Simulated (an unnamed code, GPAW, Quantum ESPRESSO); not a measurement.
# Bilayer ZnCl2: surface electronic structure, part 3 of 8

Aim: the bands that angle-resolved photoemission would see on bilayer ZnCl2, and the vacuum level.

unnamed code, Quantum ESPRESSO 7.5 and GPAW 26.7.0; DFT, LDA, plane-wave PAW, default files, scalar-relativistic (the session's first sound run).

So far, gap on the k-mesh (eV): step 2 (the crystal that the slab is cut from) 3.51.

## (4) Bands by layer

The main run: bands along the zone's path, each state's share in the top and middle regions, the DOS and the planar potential.

input.yaml reads:

```yaml
crystal:
  lattice:
    - [3.5348079952, 0.0, 0.0]
    - [0.0, 3.5041120793, 0.0]
    - [0.0, 0.0, 23.0025]
  atoms:
    - { symbol: Cl, position: [0.0, 0.5, 0.6672571066] }
    - { symbol: Zn, position: [0.0, 0.0, 0.6073113633] }
    - { symbol: Cl, position: [0.5, 0.0, 0.5485362295] }
    - { symbol: Cl, position: [0.0, 0.5, 0.4514637705] }
    - { symbol: Zn, position: [0.5, 0.5, 0.3926886367] }
    - { symbol: Cl, position: [0.5, 0.0, 0.3327428934] }
kpoints:
  mp_grid: { grid: [8, 8, 1] }
scf:
  occupations: { method: fermi_dirac, width: 0.02 }
  n_extra_bands: 9
hamiltonian:
  xc: lda
  pseudopotentials: { kind: paw }
output:
  forces: true
  write_potential: true
  volumetric_format: []
  efg: { contact_densities: true }
  dos:
    projected: true
    de: 0.05
    e_range: [-30, 12]
    method: { smearing: { sigma: 0.12, scheme: gaussian } }
  eigenstates:
    kpoints:
      - [0.5, 0.5, 0.0]
      - [0.475, 0.475, 0.0]
      - [0.45, 0.45, 0.0]
      - [0.425, 0.425, 0.0]
      - [0.4, 0.4, 0.0]
      - [0.375, 0.375, 0.0]
      # [... 40 more points ...]
      - [0.5, 0.42857143, 0.0]
      - [0.5, 0.46428571, 0.0]
    e_range: [-8.0, 6.0]
    unfold:
      supercell_matrix: [[1, 0, 0], [0, 1, 0], [0, 0, 1]]
      layers:
        axis: 3
        edges: [0.158848, 0.422076, 0.422176, 0.577823, 0.577923, 0.841151]
```

On the command line:

```
$ dft run input.yaml --threads 4 --pin off --max-ram 12288MiB --backend cpu --events-out ev --progress --plain --runs-dir out
```

Numbers of over 12 decimals in the logs are rounded to 6 here.

Output:

```text
[...]
Crystal: 6 atoms, lattice volume = 284.917 Å³
Basis set: ecut = 420 eV, 5569 PW (Γ)
Bands: 35, of which v1, the nominal top of the filled ones, is band 26 counted from 1 (25 counted from 0)
Symmetry: 8 space group operations
[...]
k-points: 25 of 64
[...]
SCF iter   1: F=—  HF=-10675.265478 eV  |F-HF|=—  |Δ(HF+E_count)|=         —  Δρ=5.00e-3  dr2=5.77e-2  ethr=1.77e-3  ⟨swp⟩=9.8  Hψ=5072  notcnv=0
[...]
SCF iter   8: F=-10675.246660 eV  HF=-10675.246660 eV  |F-HF|=2.44e-8  |Δ(HF+E_count)|=   7.65e-8  Δρ=2.55e-6  dr2=3.25e-8  ethr=1.92e-10  ⟨swp⟩=15.9  Hψ=7104  notcnv=0
SCF 1 converged in 8 iterations: F = -10675.246660 eV  dr2 = 3.25e-8
[...]
NSCF: frozen V_eff on 48 k-points
[...]
SCF converged after 8 iterations
Free energy (F): -10675.246660 eV
[...]
Internal energy: -10675.246660 eV  (E = F + TS)
E sigma→0 (E₀):  -10675.246660 eV
Fermi energy:    -0.765760 eV
[...]
--- Forces (eV/Å), atoms counted from 1 ---
  atom   1  Cl     0.00000000     0.00000000     0.07621089
  atom   2  Zn     0.00000000     0.00000000     0.06894109
  atom   3  Cl     0.00000000     0.00000000     0.02091768
  atom   4  Cl     0.00000000    -0.00000000    -0.02091768
  atom   5  Zn     0.00000000    -0.00000000    -0.06894109
  atom   6  Cl     0.00000000    -0.00000000    -0.07621089
  max |Σ_I F_I| component: 1.39e-17 eV/Å
[...]
atom   1  Cl V_zz =   -13.139463   η = 0.5802   by run symmetry: allowed
            electrostatic potential = -1768.040365 V   contact ρ = 23905.825753 e/Å³
  atom   2  Zn V_zz =    -0.368322   η = 0.6035   by run symmetry: allowed
            electrostatic potential = -3933.133179 V   contact ρ = 165735.473714 e/Å³
  atom   3  Cl V_zz =   -13.083628   η = 0.6450   by run symmetry: allowed
            electrostatic potential = -1767.980851 V   contact ρ = 23906.145714 e/Å³
  atom   4  Cl V_zz =   -13.083628   η = 0.6450   by run symmetry: allowed
            electrostatic potential = -1767.980851 V   contact ρ = 23906.145714 e/Å³
  atom   5  Zn V_zz =    -0.368322   η = 0.6035   by run symmetry: allowed
            electrostatic potential = -3933.133179 V   contact ρ = 165735.473714 e/Å³
  atom   6  Cl V_zz =   -13.139463   η = 0.5802   by run symmetry: allowed
            electrostatic potential = -1768.040365 V   contact ρ = 23905.825753 e/Å³
--- Band table (eV; the first three rows and the last of 25) ---
  k-point 0: bands = [... 22 lower, -3.2017, -3.0806, -2.8758, -2.7565, 1.2090, 2.0095, 2.7422, 3.1545, ... 5 higher]
  k-point 1: bands = [... 22 lower, -3.2350, -3.0616, -3.0304, -2.8868, 1.5837, 2.3220, 3.1133, 3.6172, ... 5 higher]
  k-point 2: bands = [... 22 lower, -3.4105, -3.3062, -3.0199, -2.9222, 2.1645, 2.6245, 4.1549, 4.3543, ... 5 higher]
  k-point 24: bands = [... 22 lower, -4.6278, -4.6278, -4.3325, -4.3325, 3.0820, 3.0820, 3.3542, 3.3542, ... 5 higher]
```

Wall time 5.2 s (4 threads of Intel Xeon 6975P-C (Granite Rapids), shared host); peak memory 0.87 GiB.

Numbers from this step:

- free energy: -10675.2467 eV
- Fermi energy: -0.7658 eV
- gap on the k-mesh: 3.966 eV
- share of occupied states in no projected shell: 0.0084 of the occupied states in the window
- ionisation potential, upper face: 7.570 eV
- ionisation potential, lower face: 7.570 eV

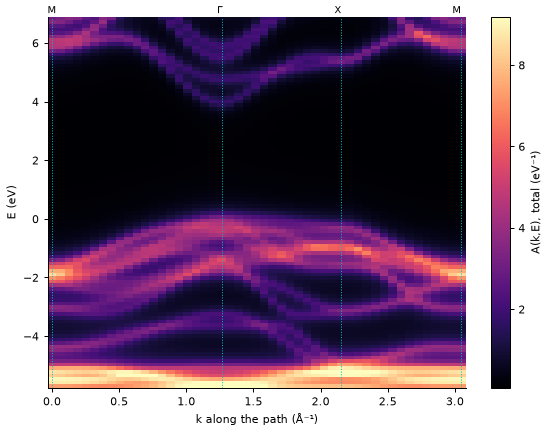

A(k,E), total over k along the path and E. Zero: valence-band maximum.

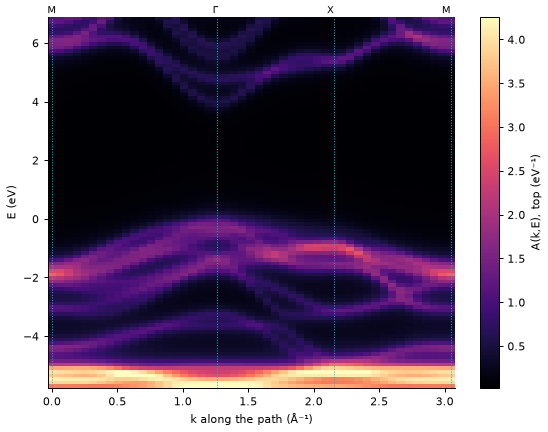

A(k,E), top over k along the path and E. Zero: valence-band maximum.

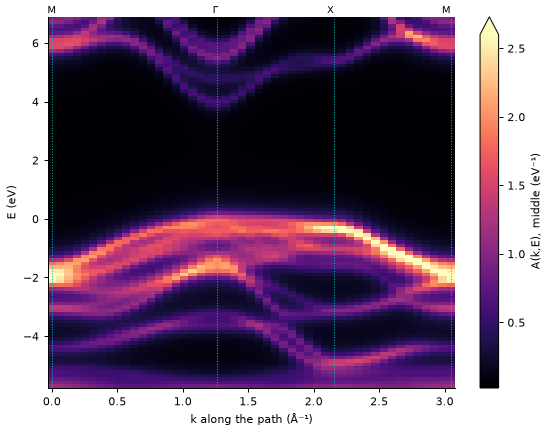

A(k,E), middle over k along the path and E. Zero: valence-band maximum.

Peaks of A(k,E) at the labelled points: for each region the eleven nearest the zero at most, each over 6 % of that point's highest, and the highest may be left out; weight and spread sum the levels within three half widths or 0.3 eV, so near peaks share levels. Peaks of the spectral function, the first 40 of 63 rows:

```tsv
point	weight on	E (eV)	A (1/eV)	weight near the peak	rms spread of levels (eV)
M	total	-5.51	9.153	10	0.224
M	total	-5.19	8.694	10	0.224
M	total	-4.41	4.019	2	0
M	total	-3.05	3.756	2	0
M	total	-1.87	8.625	8	0.202
M	total	6.07	4.688	4	0.136
M	total	6.73	3.628	2	0
M	top	-5.49	4.145	4.494	0.218
M	top	-5.19	4.025	4.494	0.218
M	top	-4.41	1.661	0.817	0
M	top	-3.05	1.161	0.605	0
M	top	-1.87	2.9	2.508	0.187
M	top	6.07	1.59	1.327	0.136
M	top	6.73	1.273	0.706	0
M	middle	-4.39	0.695	0.366	0
M	middle	-3.05	1.433	0.79	0
M	middle	-1.89	2.833	2.98	0.223
M	middle	5.87	1.591	1.343	0.135
M	middle	6.73	1.079	0.587	0
Γ	total	-3.65	2.197	2	0.202
Γ	total	-3.27	2.186	2	0.202
Γ	total	-1.41	5.647	5	0.181
Γ	total	-0.39	4.889	5	0.216
Γ	total	3.97	1.777	1	0
Γ	total	4.77	1.89	1	0
Γ	total	5.51	2.098	2	0.206
Γ	total	5.89	2.051	2	0.206
Γ	top	-5.17	2.422	3.821	0.249
Γ	top	-3.65	0.762	0.694	0.202
Γ	top	-3.27	0.783	0.694	0.202
Γ	top	-1.39	1.807	1.494	0.172
Γ	top	-0.35	1.593	1.507	0.198
Γ	top	3.97	0.582	0.325	0
Γ	top	4.77	0.709	0.39	0
Γ	top	5.51	0.546	0.566	0.203
Γ	top	5.89	0.653	0.566	0.203
Γ	middle	-3.65	0.672	0.612	0.201
Γ	middle	-3.27	0.619	0.612	0.201
Γ	middle	-1.63	2.038	2.01	0.184
Γ	middle	-1.45	2.062	2.01	0.184
```

The DOS has structure finer than the step of the table below, so its rows give means over 2 eV, whole bins alone (the curve runs from -16.4 to 8.17 eV). Peaks (eV: height): total -13.7: 16.1, -5.7: 26.8, -5.2: 27.8, -1.3: 9.98; Cl 3p -5.7: 4.62, -2.9: 4.79, -1.3: 8.99, -0.4: 6.46; Zn 3d -5.7: 21.5, -5.2: 26.2; Zn 4s -14.1: 0.575, -4.3: 0.757, 5.6: 1.71, 6.1: 2.64; Zn 4p* 6.1: 1.88, 7.4: 6.48.

* holds the states left over by the projection beside any projected weight of its own. Table of DOS by E, zero at the valence-band maximum; means over each step; values in states/eV/cell:

```tsv
E (eV)	total	Cl 3p	Zn 3d	Zn 4s	Zn 4p*	Cl 3s
-14	4.00	0.0345	0.0720	0.208	0	3.68
-12	0	0	0	0	0	0
-10	0	0	0	0	0	0
-8	0	0	0	0	0	0
-6	9.82	1.06	8.57	0.101	0.0247	0.0623
-4	2.87	1.78	0.606	0.331	0.0394	0.110
-2	6.42	5.69	0.549	0.0262	0.135	0.0246
0	2.89	2.68	0.178	0.00553	0.0209	0.00500
2	0	0	0	0	0	0
4	0.232	0.0517	1.8e-4	0.137	0.0166	0.0260
6	2.66	0.474	0.00381	1.00	1.09	0.0809
```

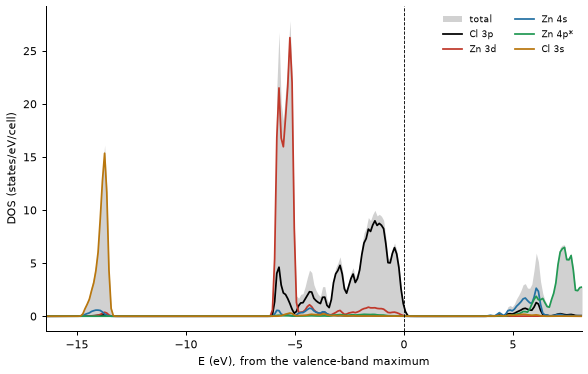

DOS, plotted against E.

Sums over each group's atoms; a table of it gives point samples, which can step over narrow peaks. Table of DOS of the group by E, zero at the valence-band maximum; 7 of 10 lines; values in states/eV:

```tsv
E (eV)	other layers: Cl 3p	layer 2: Zn 3d	other layers: Zn 3d	layer 1: Cl 3p	layer 3: Cl 3p	layer 2: Zn 4s	other layers: Zn 4s
-16	0	0	0	0	0	0	0
-14	0.0379	0.0595	0.0595	0.0145	0.0234	0.278	0.278
-12	0	0	0	0	0	0	0
-10	0	0	0	0	0	0	0
-8	0	0	0	0	0	0	0
-6	0.351	1.38	1.38	0.118	0.233	0.0504	0.0504
-4	0.714	0.191	0.191	0.310	0.404	0.183	0.183
-2	2.47	0.273	0.273	1.15	1.32	0.00864	0.00864
0	0.517	0.0301	0.0301	0.206	0.310	1.2e-4	1.2e-4
2	0	0	0	0	0	0	0
4	0.00930	4.6e-5	4.6e-5	0.00620	0.00310	0.0324	0.0324
6	0.516	0.00390	0.00390	0.266	0.251	1.07	1.07
8	0.0282	0.00117	0.00117	0.0143	0.0139	0.0186	0.0186
```

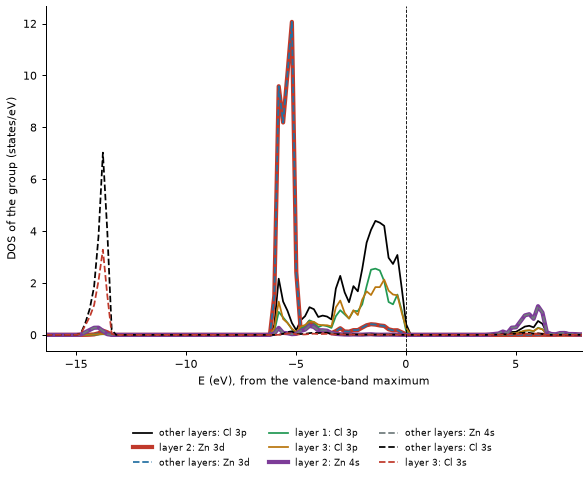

DOS of the group, plotted against E.

Simulated valence spectra by photon energy, shown to 13 eV, since a deeper line would dwarf them at some energies; the 100 % can be that line's tail at the edge; this run's widths, added to any smearing of the DOS itself: Gaussian 0.3 eV, Lorentzian 0.2 eV plus 0.08 an eV of depth. The intensity by binding energy, zero at the valence-band maximum; values in % of the maximum within 13 eV:

```tsv
binding energy (eV)	21.2 eV	150 eV	1486.7 eV	9251.7 eV
-1	2.62	0.918	1.19	1.29
0	26.3	5.70	7.66	5.59
1	94.2	20.5	27.3	18.9
2	65.1	15.8	20.7	15.8
3	41.7	11.9	15.9	16.9
4	22.7	14.7	18.8	31.2
5	21.4	68.2	69.2	36.4
6	19.3	52.8	53.2	24.6
7	2.95	7.18	7.64	5.84
8	1.22	2.66	3.23	4.66
9	0.707	1.47	2.25	5.56
10	0.472	1.05	2.25	8.07
11	0.342	0.977	3.09	14.0
12	-	1.36	6.12	31.1
```

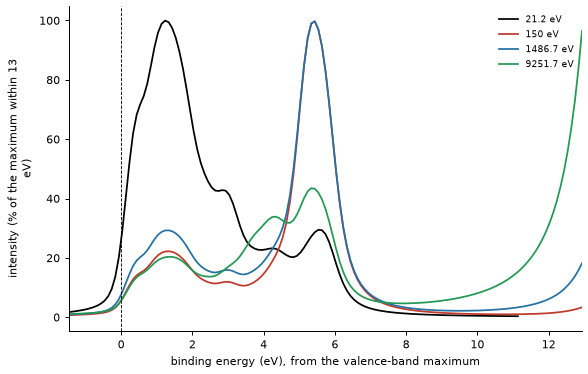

Intensity against binding energy.

Maxima picked by a test of local sharpness, so broad peaks and shoulders can be missing; peaks within 0.45 eV of a curve's cut are left out. Valence peaks, by row:

```tsv
photon energy (eV)	binding energy (eV)	height (% of the maximum within 13 eV)	main shell	its share (%)
21.2	5.559	29.55	Cl 3p	73.87
21.2	4.259	23.22	Cl 3p	94.28
21.2	1.259	100	Cl 3p	99.4
150	13.81	7.675	Cl 3s	88.31
150	5.409	100	Zn 3d	96.47
150	2.959	11.95	Cl 3p	55.05
150	1.309	22.24	Cl 3p	70.76
1487	13.86	44.22	Cl 3s	96.54
1487	5.409	100	Zn 3d	92.89
1487	2.959	15.96	Cl 3p	60.03
1487	1.309	29.3	Cl 3p	76.69
9252	13.86	238.3	Cl 3s	97.07
9252	5.359	43.58	Zn 3d	54.92
9252	4.309	33.95	Zn 4s	49.33
9252	1.359	20.37	Cl 3p	73.52
```

The planar mean, electrostatic potential oscillates, so the rows of the table below give means over windows of 1 Å about each position, cut where the curve ends. Its maxima inside the range that stand out by 2 % of the span (Å: eV): 8.3: -0.942, 9.6: -1.34, 11.5: 5.90, 13.4: -1.34, 14.7: -0.942. Its minima: 7.8: -3.09, 9.1: -3.41, 10.4: -3.23, 12.7: -3.23, 13.9: -3.41, 15.2: -3.09.

From the valence-band maximum. The planar mean, electrostatic potential by z; means over each step:

```tsv
z (Å)	planar mean, electrostatic potential (eV)
0	7.57
1	7.57
2	7.57
3	7.57
4	7.57
5	7.56
6	7.36
7	2.88
8	-2.05
9	-2.65
10	-2.25
11	2.24
12	2.26
13	-2.25
14	-2.65
15	-2.05
16	2.86
17	7.36
18	7.56
19	7.57
20	7.57
21	7.57
22	7.57
```

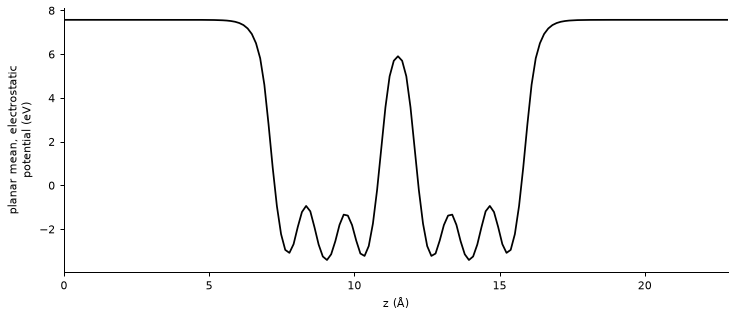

Planar mean, electrostatic potential, plotted against z.

Shapes are the site's partial DOS without matrix elements, which overweights lines from ligand s bands. Intensity against emission energy less the core level's binding energy, zero at the valence-band maximum; read off at these points; values in % of the unpolarised maximum:

```tsv
emission energy less the core level's binding energy (eV)	Cl K-beta	Cl K-beta, E along x	Cl K-beta, E along y	Cl K-beta, E along z	Cl L2,3	Zn L-alpha
-16.0	0.337	0.304	0.303	0.403	9.55	0.446
-15.0	0.492	0.402	0.403	0.672	30.8	0.666
-14.0	0.745	0.541	0.544	1.15	96.2	1.10
-13.0	0.675	0.554	0.553	0.916	44.6	1.05
-12.0	0.656	0.623	0.616	0.729	12.0	1.04
-11.0	0.784	0.783	0.770	0.798	5.21	1.32
-10.0	1.03	1.05	1.03	1.00	2.90	1.91
-9.0	1.47	1.54	1.49	1.39	1.86	3.09
-8.0	2.40	2.59	2.46	2.14	1.33	5.94
-7.0	5.15	5.93	5.43	4.10	1.09	15.9
-6.0	17.5	21.1	19.0	12.4	1.69	67.8
-5.0	22.4	22.3	22.1	22.9	4.03	79.6
-4.0	28.9	24.4	26.0	36.3	4.40	21.9
-3.0	47.2	42.1	47.5	52.0	2.16	10.1
-2.0	76.4	74.5	73.7	80.9	1.11	8.85
-1.3	99.8	101	94.1	104	0.895	8.81
-1.2	99.6	101	94.8	103	0.868	8.55
-1.1	98.3	99.0	94.9	101	0.845	8.23
-1.0	96.0	96.4	94.4	97.1	0.821	7.86
0.0	39.7	46.8	45.8	26.5	0.339	3.35
1.0	8.06	8.73	8.75	6.69	0.231	1.39
```

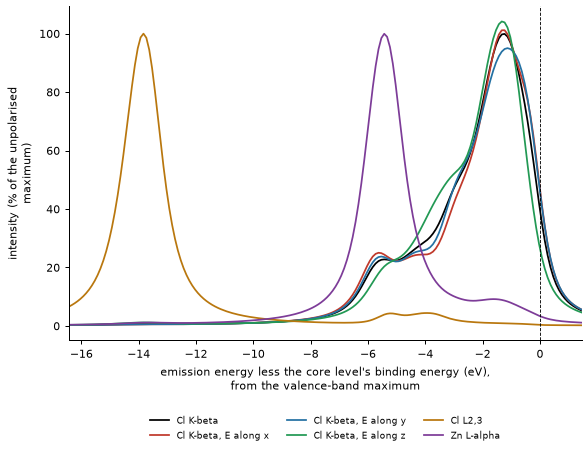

Intensity against emission energy less the core level's binding energy.

Shapes are the site's partial DOS without matrix elements, which overweights lines from ligand s bands. Emission peaks, by row:

```tsv
line	energy (eV)	height (%)
Cl K-beta	-5.459	22.76
Cl K-beta	-1.259	100
Cl K-beta, E along x	-5.609	25.04
Cl K-beta, E along x	-1.259	101.3
Cl K-beta, E along y	-5.559	23.74
Cl K-beta, E along y	-1.159	95.03
Cl K-beta, E along z	-1.309	104.2
Cl L2,3	-13.86	100
Zn L-alpha	-5.409	100
```

The broadened DOS, unweighted empty DOS by E, zero at the valence-band maximum; read off at these points:

```tsv
E (eV)	broadened DOS, unweighted empty DOS (states/eV/cell)
3.00	1.2e-5
3.50	0.00775
4.00	0.115
4.50	0.390
5.00	1.22
5.50	2.64
6.00	3.93
6.07	3.99
6.50	2.09
7.00	4.08
7.37	5.87
7.50	5.61
```

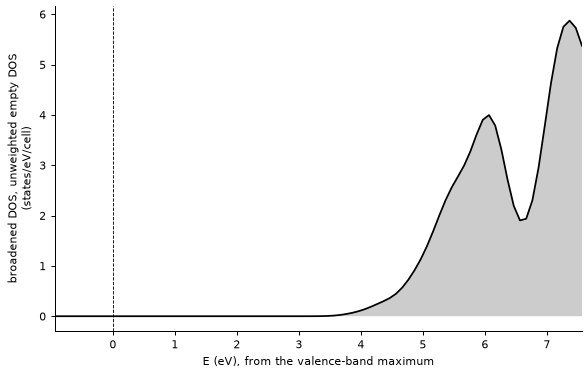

Broadened DOS, unweighted empty DOS, plotted against E.

The spectra weight each projected shell by its atomic cross section (Dirac–Hartree–Slater) and angular factor, for linear light with the analyser at 0° from the polarisation. Broadening, on top of any smearing of the DOS itself: a Gaussian of 0.3 eV and a Lorentzian of 0.2 eV plus 0.08 times the binding energy (full widths), Fermi edge at 300 K. Each atom is damped by exp[−depth/(λ cos θ)], θ = 30° from the normal, λ from the universal curve. Curves are cut 10 eV under the photon energy, above any shell that the free atom's threshold puts out of reach, or at the lower edge of the window: 11.2 eV at 21.2 eV, 16.5 eV at 150 eV, 16.5 eV at 1486.7 eV and 16.5 eV at 9251.7 eV. A star in tables and legends marks shells that hold the states left over by the projection (0.8 % of the filled ones), a stand-in for orbitals that the files don't project on. Dipole terms alone, which is rough above 3 keV; no background, satellites or final-state effects.

How the area divides among the shells (%):

```tsv
shell	21.2 eV	150 eV	1486.7 eV	9251.7 eV
Cl 3s	0.0	7.2	30.9	79.7
Cl 3p	95.5	20.5	20.1	6.4
Zn 4s	0.0	0.2	1.7	8.0
Zn 3d	4.4	72.1	47.2	5.8
```

Regions along c: top from 13.3 to 19.3 Å, middle from 9.7 to 13.3 Å.

States with weight above 0.08 nearest the zero at M of the zone, within the window kept, -5.9 to 6.9 eV (levels that the program groups as degenerate share a row):

```tsv
E (eV)	weight, total	weight, top	weight, middle
-5.56	2.00	0.95	0.11
-5.46	2.00	0.94	0.11
-5.18	2.00	0.94	0.13
-5.14	2.00	0.95	0.11
-4.40	2.00	0.82	0.37
-3.05	2.00	0.60	0.79
-2.15	2.00	0.47	1.05
-1.88	2.00	0.86	0.28
-1.87	2.00	0.57	0.85
-1.58	2.00	0.60	0.79
```

States with weight above 0.08 nearest the zero at Γ of the zone, within the window kept, -5.9 to 6.9 eV (levels that the program groups as degenerate share a row):

```tsv
E (eV)	weight, total	weight, top	weight, middle
-1.78	1.00	0.22	0.57
-1.64	1.00	0.27	0.47
-1.43	1.00	0.28	0.44
-1.40	1.00	0.38	0.24
-1.27	1.00	0.35	0.29
-0.60	1.00	0.30	0.40
-0.45	1.00	0.28	0.45
-0.32	1.00	0.41	0.18
-0.12	1.00	0.35	0.30
0.00	1.00	0.17	0.66
```

States with weight above 0.08 nearest the zero at X of the zone, within the window kept, -5.9 to 6.9 eV (levels that the program groups as degenerate share a row):

```tsv
E (eV)	weight, total	weight, top	weight, middle
-5.31	2.00	0.89	0.22
-5.25	2.00	0.97	0.05
-5.11	2.00	0.96	0.08
-4.91	2.00	0.59	0.82
-3.14	2.00	0.70	0.59
-1.58	2.00	0.82	0.36
-1.04	2.00	0.65	0.69
-0.90	2.00	0.98	0.03
-0.32	2.00	0.10	1.80
5.40	2.00	0.79	0.43
```

The largest force component on a free atom is 0.076 eV/Å. The relaxation held a dispersion term that this run leaves out, so the two needn't agree; the term doesn't enter the levels.

[end of part 3 of 8]

[Logs are printed without paths, hosts, clocks, repeated set-up lines and the standing remarks that a program may print on its own settings, such as how far it seeks lower states.]

[Hosts, paths, dates, database ids (printed as entryN), source tags and the programs' standing remarks are cut or masked in the printed files.]

[Maps of the electrostatic potential energy from the unnamed code leave out the sawtooth potential of an applied field or a dipole correction, so their vacuum need not be flat; work functions include it.]
